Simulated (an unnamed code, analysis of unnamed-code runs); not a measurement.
# V_P (+2) in a 64-atom cell of BP (F-43m), part 2 of 2

Wanted: the geometry of V_P at charge +2 in BP (F-43m), and the states that it brings. We take a cell of 64 host atoms with 1 P taken out.

unnamed code; plane-wave PAW DFT, r2SCAN; relaxation and single points of a defect supercell at fixed charge in a uniform background.

So far: Set-up; Relaxing the atoms, r2SCAN.

## Step 2: Relaxing the atoms, r2SCAN (continued)

Level of this step: plane-wave PAW DFT, r2SCAN; relaxation of all atoms of a defect supercell at fixed charge in a uniform background (unnamed code).

The steps of the relaxation:

```csv
step,energy less that of the first step (eV),largest force component (eV/Å)
1,0.0000,2.0152
2,-1.8059,0.9555
3,-2.4260,0.2314
4,-2.4247,0.2297
5,-2.4565,0.0526
6,-2.4589,0.0101
7,-2.4590,0.0046
8,-2.4590,0.0010
```

Relaxation step 4 was tried and not accepted.

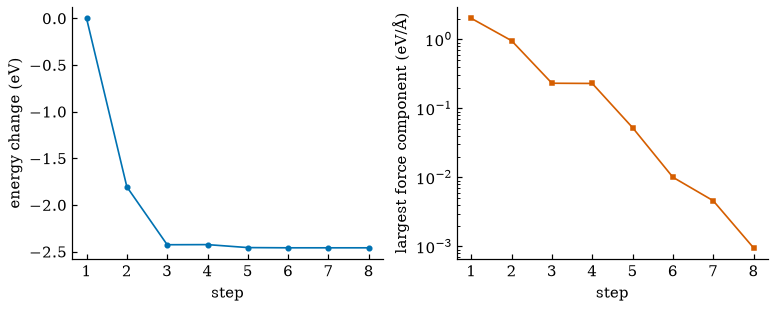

Energy and largest force along the relaxation.

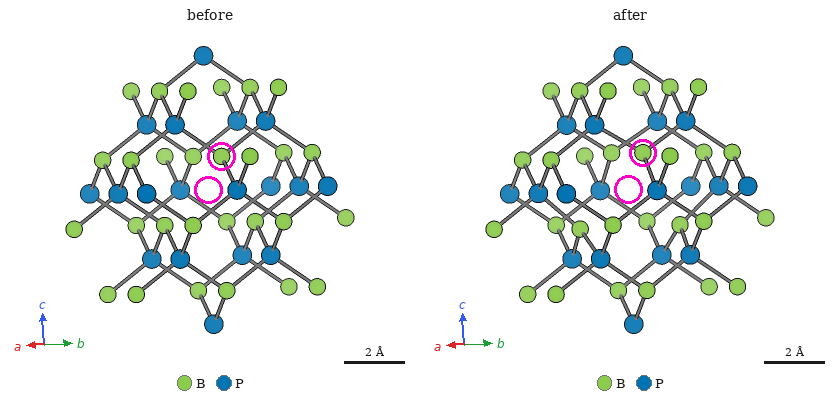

Before and after: the atoms that start within 5 Å of the centre. B56, which moves most, is ringed if it is among them. A ring with no atom in it marks the empty centre.

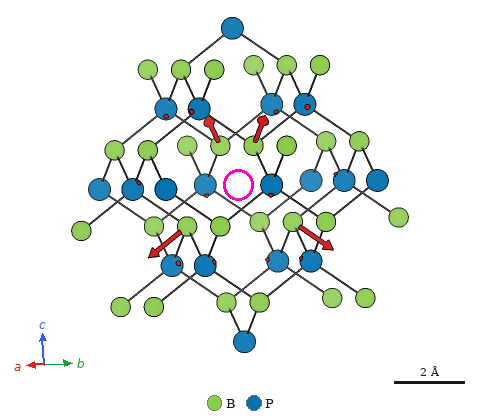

Displacements in the relaxation from the typed sites near the centre, exaggerated, the mean shift taken out; the longest in the cell stands for 0.21 Å. A ring marks the centre wherever it is empty.

The atoms that moved most (Å, from the sites as typed, ahead of the random displacement, the mean shift of all atoms taken out):

```csv
atom,dx,dy,dz,length
B56,0.121,0.121,-0.121,0.209
B11,-0.118,0.115,0.118,0.203
B33,0.115,-0.118,0.118,0.203
B18,-0.118,-0.118,-0.115,0.203
P45,-0.005,-0.005,0.020,0.021
P52,-0.005,-0.020,0.005,0.021
P30,-0.020,-0.005,0.005,0.021
P7,-0.019,0.003,-0.003,0.020
```

The largest force component ends at 0.0010 eV/Å, within the tolerance of 0.01 eV/Å. The energy fell by 2.46 eV, counted from the randomly displaced start.

Neighbours of the ideal centre at the end:

```csv
atom,distance (Å)
B11,2.165
B56,2.165
B18,2.172
B33,2.173
P13,3.190
P14,3.191
P30,3.192
P45,3.192
P20,3.195
P36,3.196
P52,3.197
P22,3.200
P37,3.201
P5,3.206
P6,3.211
P7,3.212
```

## Step 3: Single point on the relaxed structure

The relaxed structure is kept and the sampling changed to a 2×2×2 shifted mesh. This run also reports how far each state near the gap is spread, and the spin density at the nuclei.

The sampling is now a 2×2×2 shifted mesh.

The input, qp2_M1.point/input.yaml:

```yaml
crystal:
  checkpoint: "../qp2_M1.relax_smeared.run"
  host: checkpoint
total_charge: 2
basis:
  ecutwfc: 500
  xc_grid: 2
hamiltonian:
  xc: r2scan
kpoints:
  mp_grid: { grid: [2, 2, 2], shift: [0.5, 0.5, 0.5] }
magnetization:
  spin_polarized: true
  initial_magnetization: 1
  spin_locking: { lock_magnetization: hard }
scf:
  occupations: { method: fermi_dirac, width: 0.01 }
  max_iter: 60
output:
  forces: true
  eigenvalues: true
  charged_corrections:
    epsilon: 9.3
    static_epsilon: 9.45
    defect_position: [0.375, 0.375, 0.375]
  eigenstates: { localisation: true }
  populations: true
  efg: {}
checkpoint:
  read: "../qp2_M1.relax_smeared.run"
  write: "../qp2_M1.point.run"
  compress: false
  write_wavefunctions: false
  write_every: 100000
```

Run with:

```
> dft run input.yaml --threads 4 --pin off --max-ram 7536MiB --backend cpu --events-out ev --progress --plain --runs-dir out
```

Numbers of over 12 decimals in the logs are rounded to 6 here.

Log:

```text
[...]
Warning: the atoms were moved onto the symmetric positions of the space group found under crystal.symmetry.tolerance 1.0e-5 (fractional; [...]
[...]
Warning: checkpoint.read: the run can stay near the saved state's solution: 55 site(s) moved relative to the saved geometry (max |Δs| = 5.330e-6 fractional); [...]
crystal.checkpoint: the structure is that of <dir>, a `relax` run, at its step 8: its result, under r2scan at a charge of 2 e; 63 atoms read, 0 with a starting moment; crystal.structure_sha256 for this input is
[...]
Crystal: 63 atoms, lattice volume = 746.836 Å³
Basis set: ecut = 500 eV, 18949 PW (Γ), exchange–correlation on 144×144×144 points (8 copies of the dense FFT grid, shifted against one another)
Bands: 188, of which v1, the nominal top of the filled ones, is band 125 counted from 1 (124 counted from 0)
Symmetry: 6 space group operations
[...]
k-points: 2 of 8 (time reversal used)
[...]
Starting moments: Σ|m| = 1 μB on 63 of 63 sites; this step starts from the density that it was given
[...]
SCF iter  15: F=-28587.158272 eV  HF=-28587.158272 eV  |F-HF|=2.26e-10  |Δ(HF+E_count)|=   4.80e-9  Δρ=1.89e-7 (↑1.89e-7 ↓1.87e-7)  dr2=8.91e-10  dr2_τ=9.93e-12  dr2_m=4.60e-11  M=1.000 μB ∫|m|=1.205 μB  ethr=1.95e-12  ⟨swp⟩=4.0  Hψ=2090  notcnv=0
SCF 1 converged in 15 iterations: F = -28587.158272 eV  dr2 = 8.91e-10
[...]
this state was not tested for a lower state beside it, because the mixer in use, unlike msr1, does not test its closes by its own steps (another_mixer; see scf.mixing.algorithm and scf.lower_state_search)
SCF converged after 15 iterations
Magnetization: 1.0000 μB (125.0000 up, 124.0000 down)
Absolute magnetization: 1.2062 μB (∫|ρ↑−ρ↓|, with the PAW one-centre terms)
[...]
Per-site moments (μB) at R_I (Å): [(0.00027498, 0.808626), (0.0019235, 0.805447), (0.0019235, 0.805447), [... 60 left out ...]
Free energy (F): -28587.158272 eV
[...]
Internal energy: -28587.158270 eV  (E = F + TS)
E sigma→0 (E₀):  -28587.158271 eV
Entropy (-TS):   -0.000002 eV (-0.000 meV/atom)
Fermi energy:    8.532501 (↑ 8.914855, ↓ 8.532378) eV
[...]
--- Forces (eV/Å), atoms counted from 1 ---
  atom   1  B     -0.21729840    -0.21729840     0.21729840
  atom   2  B     -0.20180830    -0.12179930     0.12179930
  [... 8 atoms left out ...]
  atom  11  B     -0.32528677     0.18648007     0.32528677
  [... 1 atom left out ...]
  atom  13  P      0.09993655     0.20252585    -0.45751079
  atom  14  P      0.45751079     0.20252585    -0.09993655
  [... 3 atoms left out ...]
  atom  18  B     -0.32528677    -0.32528677    -0.18648007
  [... 1 atom left out ...]
  atom  20  P      0.09993655     0.45751079    -0.20252585
  [... 9 atoms left out ...]
  atom  30  P     -0.10252944     0.01927813    -0.01927813
  [... 2 atoms left out ...]
  atom  33  B      0.18648007    -0.32528677     0.32528677
  [... 2 atoms left out ...]
  atom  36  P      0.20252585     0.45751079    -0.09993655
  [... 8 atoms left out ...]
  atom  45  P      0.01927813     0.01927813     0.10252944
  [... 10 atoms left out ...]
  atom  56  B      0.28250914     0.28250914    -0.28250914
  [... 7 atoms left out ...]
  max |Σ_I F_I| component: 5.13e-4 eV/Å
--- PAW observables at the nuclei: V_zz in 10²¹ V/m², potentials from the cell's mean, atoms counted from 1 ---
  [... 20 lines on atoms farther from the defect left out ...]
  atom  11  B  V_zz =    +3.165430   η = 0.0028   by run symmetry: allowed
            electrostatic potential = -324.692264 V   contact ρ = 485.796531 e/Å³   contact ρ_s (e/Å³): all electrons +0.173442, valence +0.253514
  [... 2 lines on atoms farther from the defect left out ...]
  atom  13  P  V_zz =    +1.424233   η = 0.3908   by run symmetry: allowed
[...]
atom  14  P  V_zz =    +1.424233   η = 0.3908   by run symmetry: allowed
[...]
atom  18  B  V_zz =    +3.165430   η = 0.0028   by run symmetry: allowed
[...]
atom  20  P  V_zz =    +1.424233   η = 0.3908   by run symmetry: allowed
[...]
atom  30  P  V_zz =    +1.633543   η = 0.4384   by run symmetry: allowed
[...]
atom  33  B  V_zz =    +3.165430   η = 0.0028   by run symmetry: allowed
[...]
atom  36  P  V_zz =    +1.424233   η = 0.3908   by run symmetry: allowed
[...]
atom  45  P  V_zz =    +1.633543   η = 0.4384   by run symmetry: allowed
[...]
atom  56  B  V_zz =    +3.151821   η = 0.0000   by run symmetry: allowed
[...]
--- Charged-cell corrections in eV (Makov–Payne, q = +2.000 e, ε = 9.300 of the electrons, 9.450 with the ions) ---
[...]
E_corr1          = +0.968416  (monopole, q²α_M/2εL)
  F Makov-Payne    = n/a  (the rows are of the electrons' constant alone; dft place-levels tells what screens the charge)
[...]
--- Band table (eV) ---
[...]
[... further k-points left out ...]
--- Löwdin populations: 63 sites ---
  site symbol       q [e]    m [muB]
     0      B      3.6550     0.0004
     1      B      3.6699     0.0043
  [... 8 atoms left out ...]
    10      B      3.4277     0.2249
  [... 1 atom left out ...]
    12      P      4.2148    -0.0097
    13      P      4.2148    -0.0097
  [... 3 atoms left out ...]
    17      B      3.4277     0.2249
  [... 1 atom left out ...]
    19      P      4.2148    -0.0097
  [... 9 atoms left out ...]
    29      P      4.2112    -0.0088
  [... 2 atoms left out ...]
    32      B      3.4277     0.2249
  [... 2 atoms left out ...]
    35      P      4.2148    -0.0097
  [... 8 atoms left out ...]
    44      P      4.2112    -0.0088
  [... 10 atoms left out ...]
    55      B      3.4233     0.2162
  [... 7 atoms left out ...]
  spilling = 0.008513 (of n_electrons = 249.000000)
```

Run time: 89 s. Hardware: 4 threads of Arm Neoverse V2, shared host; peak memory 3.7 GiB; 5.5 min of CPU time.

Under r2SCAN at a 2×2×2 shifted mesh the largest force component on this structure is 0.46 eV/Å, so it isn't at rest in these settings.

From eigenstates.tsv, first k-point; energies on the run's zero. The participation number counts the atoms that a state is spread over, of 63; bands count from 0.

```csv
spin,band,energy (eV),occupation,participation,largest share on,share
down,118,7.424,1.00,50.9,P46,0.03
down,119,7.551,1.00,45.4,P63,0.06
down,120,7.551,1.00,45.4,P63,0.06
down,121,7.686,1.00,54.2,B9,0.02
down,122,8.275,1.00,59.2,B4,0.02
down,123,8.275,1.00,59.2,B3,0.02
down,124,8.658,0.00,13.6,B11,0.14
down,125,9.970,0.00,5.7,B56,0.40
down,126,10.484,0.00,8.6,B18,0.27
down,127,10.484,0.00,8.6,B11,0.29
down,128,10.979,0.00,60.6,P61,0.02
up,119,7.532,1.00,43.9,P63,0.06
up,120,7.532,1.00,43.9,P63,0.06
up,121,7.680,1.00,54.2,B9,0.02
up,122,8.092,1.00,16.8,B11,0.13
up,123,8.241,1.00,58.6,B4,0.03
up,124,8.241,1.00,58.6,B3,0.03
up,125,9.478,0.00,5.2,B56,0.42
up,126,9.970,0.00,8.2,B11,0.30
up,127,9.970,0.00,8.2,B18,0.26
up,128,10.969,0.00,60.6,P61,0.02
up,129,10.969,0.00,60.6,P60,0.02
```

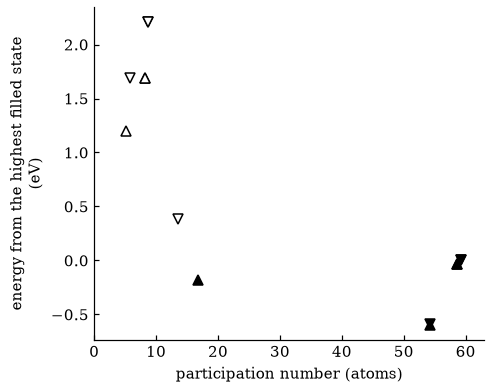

States next to the filling edge at the first k-point: energy against spread. Filled marks are occupied, open marks empty; triangles up and down are the spins.

Under r2SCAN at the first k-point of a 2×2×2 shifted mesh, the highest filled state is spin down, spread over 59 of 63 atoms, and the lowest empty one, 0.38 eV above it, is spin down, spread over 14 of 63 atoms.

Löwdin populations of the atoms near the centre, and their excess over far atoms of the same element, which can also hold differences between inequivalent host sites (the log counts sites from 0):

```csv
atom,distance from the centre (Å),electrons,excess
B11,2.17,3.428,-0.219
B56,2.17,3.423,-0.223
B18,2.17,3.428,-0.219
B33,2.17,3.428,-0.219
P13,3.19,4.215,-0.009
P14,3.19,4.215,-0.009
P30,3.19,4.211,-0.013
P45,3.19,4.211,-0.013
```

The largest moments in the atoms' spheres: B18 0.07, B11 0.07, B33 0.07, B56 0.07, P31 0.01, P47 0.01 μB.

Contact couplings A = (2/3) μ0 ge μB gN μN ρs / (2S h), for each element's most abundant magnetic isotope:

```csv
atom,isotope,distance from the centre (Å),contact spin density (e/Å³),A (MHz)
B11,11B,2.17,0.173,36.9
B18,11B,2.17,0.173,36.9
B33,11B,2.17,0.173,36.9
B56,11B,2.17,0.170,36.2
P31,31P,6.40,0.127,34.2
P47,31P,6.40,0.127,34.2
P55,31P,6.41,0.127,34.2
P13,31P,3.19,-0.0453,-12.2
P14,31P,3.19,-0.0453,-12.2
P20,31P,3.19,-0.0453,-12.2
```

From the caveats of place-levels on the r2SCAN run of this state at a 2×2×2 shifted mesh, each cut to its opening words:

- charge +2 (1 μB): it parts from the run at its places by a charge that spreads by about 1.8 Å along one vector (1.6 Å or more is wide), by its potential at epsilon 9.3, taken [...]
- charge +2 (1 μB): a band-filling correction moves a carrier to the host's band edge, which changes its energy by -0.816 eV
- charge +2 (1 μB): the host's ions (past the first shell or, of a walk that freed a part, those that it held) aren't shown at rest: they stand up to 0.020 Å off their sites, 1.27 [...]
- charge +2 (1 μB): its sublattices stand up to 0.0085 Å off the host's, which by the two runs' forces adds about +0.07 eV to its energy against the host's, and moves the band [...]
- charge +2 (1 μB): flagged: stability check not made

## Step 4: What came out

```yaml
charge: +2
total_moment: 1.00 μB, locked in the input
energy_gained_in_the_first_finished_relaxation_of_this_state_as_set_up: 2.46 eV, from the randomly displaced start
largest_displacement_from_the_ideal_sites: 0.21 Å
atoms_nearest_to_the_centre: B 2.17, B 2.17, B 2.17, B 2.17, P 3.19, P 3.19, P 3.19, P 3.19, P 3.19, P 3.20, P 3.20, P 3.20, P 3.20, P 3.21 Å
highest_filled_state_at_the_first_k_point: spin down, spread over 59 of 63 atoms
lowest_empty_state_at_the_first_k_point: 0.38 eV above it, spin down, spread over 14 of 63 atoms
```

At charge +2 the cell relaxes by 2.46 eV from its start (a figure that depends in part on that start) in its first finished relaxation; after the last one (r2SCAN) atoms stand up to 0.21 Å from the ideal sites; at the first k-point the highest filled state is spread over 59 of 63 atoms and the lowest empty one lies 0.38 eV above it. place-levels (r2SCAN) holds charge +2 at 1 μB, and puts (+2/+1) at -0.13 eV (with band filling) above the valence top, with a gap of 1.41 eV. The energy fell by 2.459 eV from the randomly displaced start; against the sites as typed, B56 ends farthest off, by 0.21 Å, once the mean shift is taken out. Against a neutral run at the same places, place-levels reads the difference in charge as wide (1.79 Å where it is widest against the cell, wide from 1.57 Å); the carrier so read can be that of either run. Under r2SCAN at a 2×2×2 shifted mesh, the place-levels run that reads this state adds a band-filling term of -0.82 eV, which it does where it finds carriers beyond a band edge of the host. Under r2SCAN the spin or a carrier reads as spread out; as far as it is, those hyperfine couplings shrink as the cell grows and aren't those of a centre alone. Keep in mind: r2SCAN makes the gap too small and tends to spread out bound carriers; force components of up to 0.46 eV/Å remain in a run at the final settings.

[Logs are printed without paths, hosts, clocks, repeated set-up lines and the standing remarks that a program may print on its own settings, such as how far it seeks lower states.]

[Hosts, paths, dates, database ids (printed as entryN), source tags and the programs' standing remarks are cut or masked in the printed files.]

[A defect's name tells the site on which it was built; relaxed atoms can leave that site.]

[For some hosts the program warned that the k-mesh of the response run may be too coarse for force constants and the static dielectric constant; such warnings are not shown here.]
